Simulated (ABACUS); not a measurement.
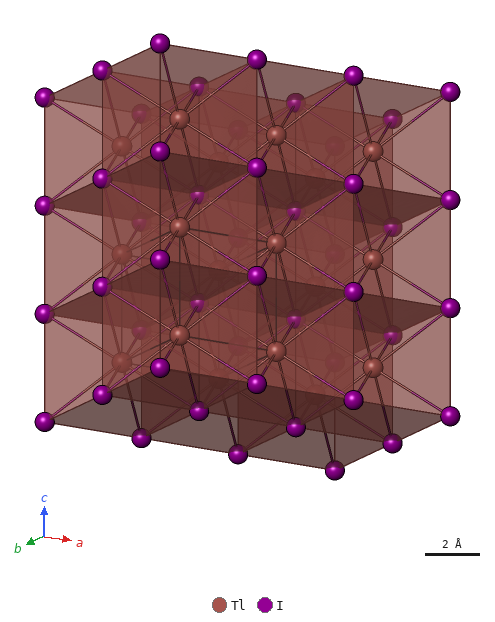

Figure 1. The structure (polyhedral view of the cell of the calculation, repeated 2 × 1 × 2, seen at an oblique angle; polyhedra are completed across the faces of the cell). An atom can appear more than once, as a periodic image.

## Band-structure run, with input and output: TlI

The run: band-structure run of TlI (2 atoms in the cell). Method and program: Kohn-Sham DFT of a periodic cell, r2SCAN, SG15 ONCV 1.2 PBE, no spin polarisation (ABACUS 3.10.1).

The structure derives from an entry of the Crystallography Open Database. It belongs to a series of runs on one base structure; here: bands on the converged density.

**Output**
```
ABACUS v3.10.1

               Atomic-orbital Based Ab-initio Computation at UStc

 ------------------------------------------------------------------------------------

 READING GENERAL INFORMATION
                           global_out_dir = OUT.TlI/
                           global_in_card = INPUT
                               pseudo_dir = ./
                              orbital_dir =
                                    DSIZE = 4
                                    GSIZE = 1

 READING UNITCELL INFORMATION
                                    ntype = 2
                  lattice constant (Bohr) = 1.88973
              lattice constant (Angstrom) = 1

 READING ATOM TYPE 1
                               atom label = Tl
                      L=0, number of zeta = 1
                      L=1, number of zeta = 1
                      L=2, number of zeta = 1
             number of atom for this type = 1

 READING ATOM TYPE 2
                               atom label = I
                      L=0, number of zeta = 1
                      L=1, number of zeta = 1
                      L=2, number of zeta = 1
             number of atom for this type = 1

                        TOTAL ATOM NUMBER = 2
CARTESIAN COORDINATES ( UNIT =       1.889726124600 Bohr ).
    atom                   x                   y                   z     mag                  vx                  vy                  vz
tauc_Tl1            0.0000000000        0.0000000000        0.0000000000  0.0000        0.0000000000        0.0000000000        0.0000000000
tauc_I1            2.0990000000        2.0990000000        2.0990000000  0.0000        0.0000000000        0.0000000000        0.0000000000

                          Volume (Bohr^3) = 499.257
                             Volume (A^3) = 73.9821

 Lattice vectors: (Cartesian coordinate: in unit of a_0)
               +4.198                  +0                  +0
                   +0              +4.198                  +0
                   +0                  +0              +4.198
 Reciprocal vectors: (Cartesian coordinate: in unit of 2 pi/a_0)
            +0.238209                  -0                  +0
                   -0           +0.238209                  -0
                   +0                  -0           +0.238209
 The esolver type has been set to : ksdft_pw

                PAO radial cut off (Bohr) = 7

 Read in pseudopotential file is Tl_ONCV_PBE-1.2.upf
                     pseudopotential type = NC
          exchange-correlation functional = PBE
                 nonlocal core correction = 0
                        valence electrons = 13
                                     lmax = 3
                           number of zeta = 0
                     number of projectors = 8
                           L of projector = 0
                           L of projector = 0
                           L of projector = 1
                           L of projector = 1
                           L of projector = 2
                           L of projector = 2
                           L of projector = 3
                           L of projector = 3
 XC functional updated to : MGGA_X_R2SCAN+MGGA_C_R2SCAN
          exchange-correlation functional = MGGA_X_R2SCAN+MGGA_C_R2SCAN
                PAO radial cut off (Bohr) = 7

 Read in pseudopotential file is I_ONCV_PBE-1.2.upf
                     pseudopotential type = NC
          exchange-correlation functional = PBE
                 nonlocal core correction = 0
                        valence electrons = 17
                                     lmax = 2
                           number of zeta = 0
                     number of projectors = 6
                           L of projector = 0
                           L of projector = 0
                           L of projector = 1
                           L of projector = 1
                           L of projector = 2
                           L of projector = 2
 XC functional updated to : MGGA_X_R2SCAN+MGGA_C_R2SCAN
          exchange-correlation functional = MGGA_X_R2SCAN+MGGA_C_R2SCAN
     initial pseudo atomic orbital number = 0

 SETUP THE ELECTRONS NUMBER
            electron number of element Tl = 13
      total electron number of element Tl = 13
             electron number of element I = 17
       total electron number of element I = 17
            AUTOSET number of electrons:  = 30
                           occupied bands = 15
                                   NBANDS = 25
                                   NLOCAL = 18

%%%%%%%%%%%%%%%%%%%%%%%%%%%%%%%%%%%%%%%%%%%%%%%%%%%%%%%%%%%%%%%%%%%%%%%%%%%%%%%%%%%%%%%%%%%%%%%%%%%%%%%%%%
 Warning: the number of valence electrons in pseudopotential > 3 for Tl: [Xe] 4f14 5d10 6s2 6p1
 Warning: the number of valence electrons in pseudopotential > 7 for I: [Kr] 4d10 5s2 5p5
 Pseudopotentials with additional electrons can yield (more) accurate outcomes, but may be less efficient.
 If you're confident that your chosen pseudopotential is appropriate, you can safely ignore this warning.
%%%%%%%%%%%%%%%%%%%%%%%%%%%%%%%%%%%%%%%%%%%%%%%%%%%%%%%%%%%%%%%%%%%%%%%%%%%%%%%%%%%%%%%%%%%%%%%%%%%%%%%%%%

 SETUP THE PLANE WAVE BASIS
 energy cutoff for charge/potential (unit:Ry) = 328
            fft grid for charge/potential = [ 45, 45, 45 ]
                        fft grid division = [ 1, 1, 1 ]
        big fft grid for charge/potential = [ 45, 45, 45 ]
                                     nbxx = 91125
                                     nrxx = 91125

 SETUP PLANE WAVES FOR CHARGE/POTENTIAL
                    number of plane waves = 50061
                         number of sticks = 1649

 PARALLEL PW FOR CHARGE/POTENTIAL
     PROC   COLUMNS(POT)             PW
        1           1649          50061
 --------------- sum -------------------
        1           1649          50061
                            number of |g| = 437
                                  max |g| = 29.62
                                  min |g| = 0

----------- Double Check Mixing Parameters Begin ------------
mixing_type: broyden
mixing_beta: 0.7
mixing_gg0: 1
mixing_gg0_min: 0.1
mixing_ndim: 8
----------- Double Check Mixing Parameters End ------------

 SETUP K-POINTS
                                    nspin = 1
                                   nkstot = 62
K-POINTS DIRECT COORDINATES
 KPOINTS    DIRECT_X    DIRECT_Y    DIRECT_Z  WEIGHT
       1  0.00000000  0.00000000  0.00000000  1.0000
       2  0.00000000  0.05000000  0.00000000  1.0000
       3  0.00000000  0.10000000  0.00000000  1.0000
       4  0.00000000  0.15000000  0.00000000  1.0000
       5  0.00000000  0.20000000  0.00000000  1.0000
       6  0.00000000  0.25000000  0.00000000  1.0000
       7  0.00000000  0.30000000  0.00000000  1.0000
       8  0.00000000  0.35000000  0.00000000  1.0000
       9  0.00000000  0.40000000  0.00000000  1.0000
      10  0.00000000  0.45000000  0.00000000  1.0000
      11  0.00000000  0.50000000  0.00000000  1.0000
      12  0.05000000  0.50000000  0.00000000  1.0000
      13  0.10000000  0.50000000  0.00000000  1.0000
      14  0.15000000  0.50000000  0.00000000  1.0000
      15  0.20000000  0.50000000  0.00000000  1.0000
      16  0.25000000  0.50000000  0.00000000  1.0000
      17  0.30000000  0.50000000  0.00000000  1.0000
      18  0.35000000  0.50000000  0.00000000  1.0000
      19  0.40000000  0.50000000  0.00000000  1.0000
      20  0.45000000  0.50000000  0.00000000  1.0000
      21  0.50000000  0.50000000  0.00000000  1.0000
      22  0.45000000  0.45000000  0.00000000  1.0000
      23  0.40000000  0.40000000  0.00000000  1.0000
      24  0.35000000  0.35000000  0.00000000  1.0000
      25  0.30000000  0.30000000  0.00000000  1.0000
      26  0.25000000  0.25000000  0.00000000  1.0000
      27  0.20000000  0.20000000  0.00000000  1.0000
      28  0.15000000  0.15000000  0.00000000  1.0000
      29  0.10000000  0.10000000  0.00000000  1.0000
      30  0.05000000  0.05000000  0.00000000  1.0000
[... 32 further k points ...]

           k-point number in this process = 16
       minimum distributed K point number = 15

[... K-POINTS CARTESIAN COORDINATES: 16 rows ...]

[... K-POINTS DIRECT COORDINATES: 16 rows ...]

 SETUP PLANE WAVES FOR WAVE FUNCTIONS
     energy cutoff for wavefunc (unit:Ry) = 82
              fft grid for wave functions = [ 45, 45, 45 ]
                    number of plane waves = 7123
                         number of sticks = 437

 PARALLEL PW FOR WAVE FUNCTIONS
     PROC   COLUMNS(POT)             PW
        1            437           7123
 --------------- sum -------------------
        1            437           7123

 SETUP NONLOCAL PSEUDOPOTENTIALS IN PLANE WAVE BASIS
 Tl non-local projectors:
 projector 1 L=0
 projector 2 L=0
 projector 3 L=1
 projector 4 L=1
 projector 5 L=2
 projector 6 L=2
 projector 7 L=3
 projector 8 L=3
 I non-local projectors:
 projector 1 L=0
 projector 2 L=0
 projector 3 L=1
 projector 4 L=1
 projector 5 L=2
 projector 6 L=2
      TOTAL NUMBER OF NONLOCAL PROJECTORS = 50

 Init Non-Local PseudoPotential table :
 Init Non-Local-Pseudopotential done.

                                     npwx = 6302

 -------------------------------------------
 NONSELF-CONSISTENT
 -------------------------------------------
                                 init_chg = file
 try to read charge from file
 Read in the charge density: OUT.TlI//TlI-CHARGE-DENSITY.restart
 try to read kinetic energy density from file
 Read in the kinetic energy density: OUT.TlI//TlI-TAU-DENSITY.restart

 PW ALGORITHM --------------- ION=   1  ELEC=   1--------------------------------

 k(1/62) Iter steps (avg)=18 threshold=1e-07

 k(2/62) Iter steps (avg)=17 threshold=1e-07
 k(3/62) Iter steps (avg)=16 threshold=1e-07
 k(4/62) Iter steps (avg)=15 threshold=1e-07

 k(5/62) Iter steps (avg)=14 threshold=1e-07
 k(6/62) Iter steps (avg)=14 threshold=1e-07
 k(7/62) Iter steps (avg)=15 threshold=1e-07

 k(8/62) Iter steps (avg)=15 threshold=1e-07
 k(9/62) Iter steps (avg)=16 threshold=1e-07
 k(10/62) Iter steps (avg)=18 threshold=1e-07

 k(11/62) Iter steps (avg)=20 threshold=1e-07
 k(12/62) Iter steps (avg)=20 threshold=1e-07
 k(13/62) Iter steps (avg)=19 threshold=1e-07
 k(14/62) Iter steps (avg)=22 threshold=1e-07
 k(15/62) Iter steps (avg)=22 threshold=1e-07
 k(16/62) Iter steps (avg)=22 threshold=1e-07
[... levels at 16 k points of this process ...]

 Density error is 0.00000000000
                          Error Threshold = 1.00000000000e-07
----------------------------------------------------------
     Energy           Rydberg                 eV
----------------------------------------------------------
 E_KohnSham     -293.3050209613      -3990.6195370838
 E_KS(sigma->0) -293.3050209613      -3990.6195370837
 E_Harris       -293.3050209613      -3990.6195370838
 E_band         -26.8762294786       -365.6698616648
 E_one_elec     -123.3970761476      -1678.9033521476
 E_Hartree      69.7931462344        949.5844701348
 E_xc           -31.2146050042       -424.6964888766
 E_Ewald        -208.4864860439      -2836.6041661942
 E_entropy(-TS) -0.0000000000        -0.0000000002
 E_descf        0.0000000000         0.0000000000
 E_exx          0.0000000000         0.0000000000
 E_Fermi        0.5676031006         7.7226363701
----------------------------------------------------------

 charge density convergence is achieved
 final etot is -3990.6195371 eV
 EFERMI = 7.7226363701 eV

 STATE ENERGY(eV) AND OCCUPATIONS    NSPIN == 1
 1/16 kpoint (Cartesian) = 0.0000 0.0000 0.0000 (6235 pws)
       1       -36.0505      0.0322581
       2       -36.0505      0.0322581
       3       -36.0505      0.0322581
       4       -36.0496      0.0322581
       5       -36.0496      0.0322581
       6       -5.46625      0.0322581
       7       -3.28682      0.0322581
       8       -3.28682      0.0322581
       9       -3.16696      0.0322581
      10       -3.16696      0.0322581
      11       -3.16696      0.0322581
      12        1.96052      0.0322581
      13        5.81724      0.0322581
      14        5.81724      0.0322581
      15        5.81724      0.0322581
      16        13.4562    5.09527e-52
      17        13.4562    5.09526e-52
      18        13.5383    9.87438e-53
      19        13.5383    9.87438e-53
      20        13.5383    9.87437e-53
      21        17.3351    1.03669e-85
      22        19.7584        0.00000
      23        19.7584        0.00000
      24        19.7584        0.00000
      25        21.0293        0.00000

 2/16 kpoint (Cartesian) = 0.0000 0.011910 0.0000 (6271 pws)
       1       -36.0505      0.0322581
       2       -36.0505      0.0322581
       3       -36.0505      0.0322581
       4       -36.0496      0.0322581
       5       -36.0496      0.0322581
       6       -5.45858      0.0322581
       7       -3.28667      0.0322581
       8       -3.28456      0.0322581
       9       -3.16804      0.0322581
      10       -3.16804      0.0322581
      11       -3.16688      0.0322581
      12        1.93641      0.0322581
      13        5.81894      0.0322581
      14        5.82983      0.0322581
      15        5.82983      0.0322581
      16        13.1384    2.93551e-49
      17        13.4714    3.76493e-52
      18        13.4974    2.23596e-52
      19        13.4974    2.23596e-52
      20        13.7912    6.27850e-55
      21        17.4947    4.26205e-87
      22        19.6557        0.00000
      23        19.6557        0.00000
      24        19.7632        0.00000
      25        20.6292        0.00000

 3/16 kpoint (Cartesian) = 0.0000 0.023821 0.0000 (6267 pws)
       1       -36.0505      0.0322581
       2       -36.0505      0.0322581
       3       -36.0505      0.0322581
       4       -36.0496      0.0322581
       5       -36.0495      0.0322581
       6       -5.43612      0.0322581
       7       -3.28620      0.0322581
       8       -3.27802      0.0322581
       9       -3.17115      0.0322581
      10       -3.17115      0.0322581
      11       -3.16663      0.0322581
      12        1.86605      0.0322581
      13        5.82777      0.0322581
      14        5.86682      0.0322581
      15        5.86682      0.0322581
      16        12.6575    4.41374e-45
      17        13.3791    2.38442e-51
      18        13.3791    2.38441e-51
      19        13.5165    1.52638e-52
      20        14.1372    6.20546e-58
      21        17.9021        0.00000
      22        19.4788        0.00000
      23        19.4788        0.00000
      24        19.7774        0.00000
      25        19.9907        0.00000

 4/16 kpoint (Cartesian) = 0.0000 0.035731 0.0000 (6247 pws)
       1       -36.0506      0.0322581
       2       -36.0506      0.0322581
       3       -36.0505      0.0322581
       4       -36.0496      0.0322581
       5       -36.0494      0.0322581
       6       -5.40050      0.0322581
       7       -3.28548      0.0322581
       8       -3.26788      0.0322581
       9       -3.17599      0.0322581
      10       -3.17599      0.0322581
      11       -3.16625      0.0322581
      12        1.75546      0.0322581
      13        5.85275      0.0322581
      14        5.92584      0.0322581
      15        5.92584      0.0322581
      16        12.0878    3.91724e-40
      17        13.1957    9.34316e-50
      18        13.1957    9.34316e-50
      19        13.5909    3.45085e-53
      20        14.6033    5.54405e-62
      21        18.4254        0.00000
      22        19.3559        0.00000
      23        19.3559        0.00000
      24        19.3561        0.00000
      25        19.8000        0.00000

 5/16 kpoint (Cartesian) = 0.0000 0.047642 0.0000 (6291 pws)
       1       -36.0506      0.0322581
       2       -36.0506      0.0322581
       3       -36.0505      0.0322581
       4       -36.0496      0.0322581
       5       -36.0493      0.0322581
       6       -5.35446      0.0322581
       7       -3.28457      0.0322581
       8       -3.25523      0.0322581
       9       -3.18207      0.0322581
      10       -3.18207      0.0322581
      11       -3.16577      0.0322581
      12        1.61478      0.0322581
      13        5.90351      0.0322581
      14        6.00283      0.0322581
      15        6.00283      0.0322581
      16        11.4864    6.55554e-35
      17        12.9663    9.17172e-48
      18        12.9663    9.17172e-48
      19        13.6928    4.49419e-54
      20        15.1968    3.88044e-67
      21        18.7582        0.00000
      22        18.9617        0.00000
      23        19.3242        0.00000
      24        19.3242        0.00000
      25        19.8294        0.00000

 6/16 kpoint (Cartesian) = 0.0000 0.059552 0.0000 (6283 pws)
       1       -36.0506      0.0322581
       2       -36.0506      0.0322581
       3       -36.0505      0.0322581
       4       -36.0496      0.0322581
       5       -36.0491      0.0322581
       6       -5.30182      0.0322581
       7       -3.28356      0.0322581
       8       -3.24135      0.0322581
       9       -3.18878      0.0322581
      10       -3.18878      0.0322581
      11       -3.16524      0.0322581
      12        1.45762      0.0322581
      13        5.98604      0.0322581
      14        6.09196      0.0322581
      15        6.09196      0.0322581
      16        10.8942    9.13764e-30
      17        12.7144    1.41574e-45
      18        12.7144    1.41574e-45
      19        13.8193    3.57711e-55
      20        15.9045    2.76329e-73
      21        18.2078        0.00000
      22        19.3875        0.00000
      23        19.3875        0.00000
      24        19.4529        0.00000
      25        19.8635        0.00000

[... levels at 10 further k points ...]

 --------------------------------------------
 !FINAL_ETOT_IS -3990.619537083782 eV
 --------------------------------------------

 Output bands in file: OUT.TlI/BANDS_1.dat
```

This output came from the following input.

**Input**
```
INPUT_PARAMETERS
suffix              TlI
calculation         nscf
basis_type          pw
pseudo_dir          ./
symmetry            -1
dft_functional      MGGA_X_R2SCAN+MGGA_C_R2SCAN
ecutwfc             82.0
pseudo_rcut         7
nspin               1
nbands              25
ks_solver           dav
smearing_method     fd
smearing_sigma      0.00367493
scf_thr             1e-08
scf_nmax            100
mixing_type         broyden
mixing_beta         0.7
mixing_tau          1
init_chg            file
pw_diag_thr         1e-07
out_band            1
kpar                4
```

**File STRU**
```
ATOMIC_SPECIES
Tl 204.3800 Tl_ONCV_PBE-1.2.upf
I 126.9045 I_ONCV_PBE-1.2.upf

LATTICE_CONSTANT
1.8897261246

LATTICE_VECTORS
4.1980000000 0.0000000000 0.0000000000
0.0000000000 4.1980000000 0.0000000000
0.0000000000 0.0000000000 4.1980000000

ATOMIC_POSITIONS
Cartesian

Tl
0.0
1
0.0000000000 0.0000000000 0.0000000000 1 1 1

I
0.0
1
2.0990000000 2.0990000000 2.0990000000 1 1 1
```

**File KPT**
```
K_POINTS
8
Line
0.00000000 0.00000000 0.00000000 10 // G
0.00000000 0.50000000 0.00000000 10 // X
0.50000000 0.50000000 0.00000000 10 // M
0.00000000 0.00000000 0.00000000 10 // G
0.50000000 0.50000000 0.50000000 10 // R
0.00000000 0.50000000 0.00000000 1 // X
0.50000000 0.50000000 0.00000000 10 // M
0.50000000 0.50000000 0.50000000 1 // R
```

Run as:
```bash
OMP_NUM_THREADS=1 mpirun -np 4 abacus > log
```

**Results in brief**

```tsv
quantity	value
outcome	converged
space group (tolerance 0.01 Å)	Pm-3m (221)
electrons treated	30
gap on the band path	2.14 eV
hardware	4 threads of Intel Xeon (Sapphire Rapids), 192 GiB of memory available, shared host
wall time	45 s (CPU time 3 min)
peak memory	0.6 GiB
```

Spin–orbit coupling is left out, which matters for Tl.
